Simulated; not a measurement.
## Single-point calculation, with input and output: C13H14Hf

- system: C13H14Hf (Hf(C7H7)(C5H4Me))
- method: RKS rPW86-PBE/def2-mTZVPP

The geometry was changed on purpose from one at this level: PBE-D4/def2-SVP. Figures and captions count atoms from 1; the log counts them from 0 in places.

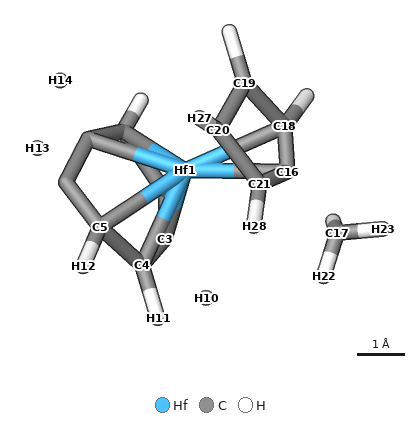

Figure 1. The structure (stick view, seen at a tilt; atoms are numbered from 1 in the order of the input). Sticks mark near contacts. Bond lengths as drawn: C–C 1.06 to 1.64 Å, C–H 0.82 to 1.29 Å and C–Hf 1.92 to 2.44 Å.

Summary:

| quantity | value |
| --- | --- |
| outcome | converged |
| total energy | −15030.1741 eV |
| SCF solution under orbital rotations | stable |
| largest force (length of the vector) | 43.496 eV/Å |
| dipole moment | 2.98 D |
| hardware | 4 threads of Arm Neoverse V1, 23 GiB of memory available, shared host |
| wall time | 32 s (CPU time 2 min) |
| peak memory | 1.1 GiB |

Input file:
```yaml
crystal:
  periodic: [false, false, false]
  atoms:
    - {symbol: Hf, position_ang: [-0.117485, 0.317349, 0.204287]}
    - {symbol: C, position_ang: [-1.337309, -0.533334, 1.794158]}
    - {symbol: C, position_ang: [-0.108070, -0.960338, 1.635293]}
    - {symbol: C, position_ang: [1.055394, -0.843228, 1.708206]}
    - {symbol: C, position_ang: [1.717130, 0.613210, 1.584533]}
    - {symbol: C, position_ang: [1.062734, 1.590137, 2.098645]}
    - {symbol: C, position_ang: [-0.341796, 1.741480, 1.946311]}
    - {symbol: C, position_ang: [-1.625446, 1.070048, 1.971605]}
    - {symbol: H, position_ang: [-2.595897, -0.872907, 1.344092]}
    - {symbol: H, position_ang: [-0.182524, -2.607399, 1.682384]}
    - {symbol: H, position_ang: [1.941428, -1.742569, 1.546682]}
    - {symbol: H, position_ang: [2.889184, 0.403967, 1.714294]}
    - {symbol: H, position_ang: [1.725713, 2.842545, 1.740102]}
    - {symbol: H, position_ang: [-0.831412, 3.028603, 2.018277]}
    - {symbol: H, position_ang: [-2.467301, 1.227168, 1.723251]}
    - {symbol: C, position_ang: [-0.190332, -0.637109, -1.902560]}
    - {symbol: C, position_ang: [-0.295891, -2.421464, -1.976518]}
    - {symbol: C, position_ang: [-1.028761, 0.008468, -1.929859]}
    - {symbol: C, position_ang: [-0.587591, 1.457067, -2.023047]}
    - {symbol: C, position_ang: [0.980223, 1.337202, -1.848078]}
    - {symbol: C, position_ang: [1.013454, -0.159211, -1.953067]}
    - {symbol: H, position_ang: [0.523225, -2.887452, -1.613113]}
    - {symbol: H, position_ang: [-0.423191, -2.785084, -2.913203]}
    - {symbol: H, position_ang: [-1.010181, -2.431839, -1.572475]}
    - {symbol: H, position_ang: [-2.312371, -0.068748, -1.959720]}
    - {symbol: H, position_ang: [-1.186965, 2.437817, -2.041908]}
    - {symbol: H, position_ang: [1.538924, 1.986975, -2.010908]}
    - {symbol: H, position_ang: [2.145172, -0.535185, -1.989112]}
basis:
  gaussian: {orbitals: def2-mTZVPP}
hamiltonian: {xc: {name: rPW86-PBE}}
scf: {omitted_lower_state_checks: [starts]}
output: {forces: true}
```

Run as:
```bash
dft run in.yaml --threads 4 --pin off --events-out ev --progress --plain --max-ram 6963MiB
```

What the program printed:
```
Functional definition: rPW86-PBE
  name "rPW86-PBE"
  cite "Murray, Lee & Langreth, J. Chem. Theory Comput. 5, 2754 (2009) doi:10.1021/ct900365q"
  cite "Perdew, Burke & Ernzerhof, Phys. Rev. Lett. 77, 3865 (1996) doi:10.1103/PhysRevLett.77.3865"
  parent pbe
  exchange = rpw86_x
  correlation = pbe_c
these checks for a lower state are left out or cut short: starts
3532 factors; their error is unknown
mean field evaluation 1: about -14957.1158 eV, gradient 1.7e2 eV
mean field evaluation 2: about -14530.4398 eV, gradient 4.1e2 eV
mean field evaluation 4: about -14925.6943 eV, gradient 1.8e2 eV
mean field evaluation 8: about -15030.1411 eV, gradient 6.0e0 eV
mean field evaluation 16: about -15030.1739 eV, gradient 1.2e-1 eV
mean field -15030.17393890 eV, -552.3487044366 hartree, gradient 9.3e-6 eV, S^2 0.000000; 0 other end points of the search recorded, 0 dependent functions left out
the calculation of the forces begins
reference -15030.17409950 eV, -552.3487103386 hartree; 52, 52 occupied and 301, 301 virtual orbitals, 3532 factors
Total energy: -15030.17409950 eV, -552.3487103386 hartree
Atom 0 at    -0.117485     0.317349     0.204287 Å, force     1.912751     7.121088    -4.683822 eV/Å
Atom 1 at    -1.337309    -0.533334     1.794158 Å, force    -9.617364     4.023500     0.478583 eV/Å
Atom 2 at    -0.108070    -0.960338     1.635293 Å, force   -14.354629   -14.452751     4.980366 eV/Å
Atom 3 at     1.055394    -0.843228     1.708206 Å, force    20.784543     1.646479    -0.180196 eV/Å
Atom 4 at     1.717130     0.613210     1.584533 Å, force     5.994479    -9.346484    -0.507906 eV/Å
Atom 5 at     1.062734     1.590137     2.098645 Å, force    -2.009828     9.141114    -0.399987 eV/Å
Atom 6 at    -0.341796     1.741480     1.946311 Å, force    -4.817839     7.182256     1.614910 eV/Å
Atom 7 at    -1.625446     1.070048     1.971605 Å, force    14.941577    -7.786847     2.182666 eV/Å
Atom 8 at    -2.595897    -0.872907     1.344092 Å, force     4.148607    -0.261751     1.340989 eV/Å
Atom 9 at    -0.182524    -2.607399     1.682384 Å, force    -0.440111     2.665921    -0.482067 eV/Å
Atom 10 at     1.941428    -1.742569     1.546682 Å, force    -2.520938     2.751320     0.620414 eV/Å
Atom 11 at     2.889184     0.403967     1.714294 Å, force    -2.483514     1.070284    -0.711943 eV/Å
Atom 12 at     1.725713     2.842545     1.740102 Å, force    -1.851495    -3.230270     1.341670 eV/Å
Atom 13 at    -0.831412     3.028603     2.018277 Å, force     2.152283    -3.263387    -0.382733 eV/Å
Atom 14 at    -2.467301     1.227168     1.723251 Å, force   -11.190087     3.467828    -2.868435 eV/Å
Atom 15 at    -0.190332    -0.637109    -1.902560 Å, force    25.110177   -30.600236    -1.162350 eV/Å
Atom 16 at    -0.295891    -2.421464    -1.976518 Å, force    14.988524     5.441001    -8.558300 eV/Å
Atom 17 at    -1.028761     0.008468    -1.929859 Å, force   -34.510607    26.389034    -2.121324 eV/Å
Atom 18 at    -0.587591     1.457067    -2.023047 Å, force     2.115214     1.093478     1.095154 eV/Å
Atom 19 at     0.980223     1.337202    -1.848078 Å, force   -14.648863   -12.584870     0.458673 eV/Å
Atom 20 at     1.013454    -0.159211    -1.953067 Å, force    11.158663     4.907756     0.578441 eV/Å
Atom 21 at     0.523225    -2.887452    -1.613113 Å, force     2.575103    -1.176891     1.883542 eV/Å
Atom 22 at    -0.423191    -2.785084    -2.913203 Å, force    -0.423883    -0.474266    -3.463065 eV/Å
Atom 23 at    -1.010181    -2.431839    -1.572475 Å, force   -17.919847    -1.587789    10.855561 eV/Å
Atom 24 at    -2.312371    -0.068748    -1.959720 Å, force     3.652210    -0.432160     0.077113 eV/Å
Atom 25 at    -1.186965     2.437817    -2.041908 Å, force     0.701068    -1.739569     0.083119 eV/Å
Atom 26 at     1.538924     1.986975    -2.010908 Å, force     9.455703    10.285028    -2.190494 eV/Å
Atom 27 at     2.145172    -0.535185    -1.989112 Å, force    -2.901897    -0.248816     0.121418 eV/Å
Dipole moment:     0.027425    -0.171708    -0.595824 e Å
Checks for a lower state left out: starts
```

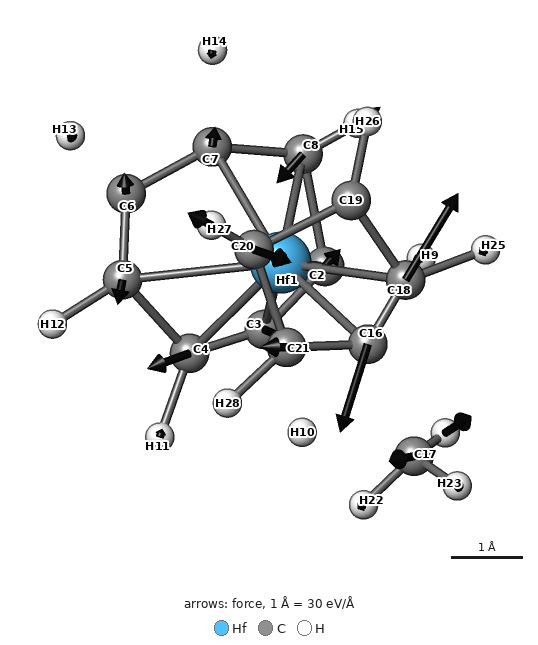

Figure 2. Forces on the atoms as black arrows (ball-and-stick view, seen at a tilt; atoms are numbered from 1 in the order of the input); the smallest are left out. The largest act on C18 (43.50 eV/Å); C16 (39.60 eV/Å); H24 (21.01 eV/Å); C3 (20.97 eV/Å), among others. The geometry is not a stationary point of this energy.

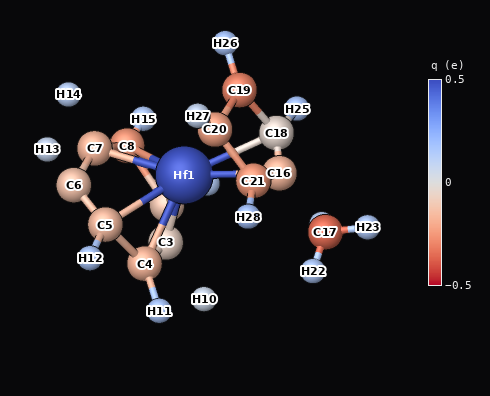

Figure 3. Mulliken charges, as the colour of each atom (ball-and-stick view, seen at a tilt; atoms are numbered from 1 in the order of the input; Mulliken charges depend strongly on the basis). By element: Hf +0.47, C −0.34 to −0.04 and H +0.05 to +0.18 e.
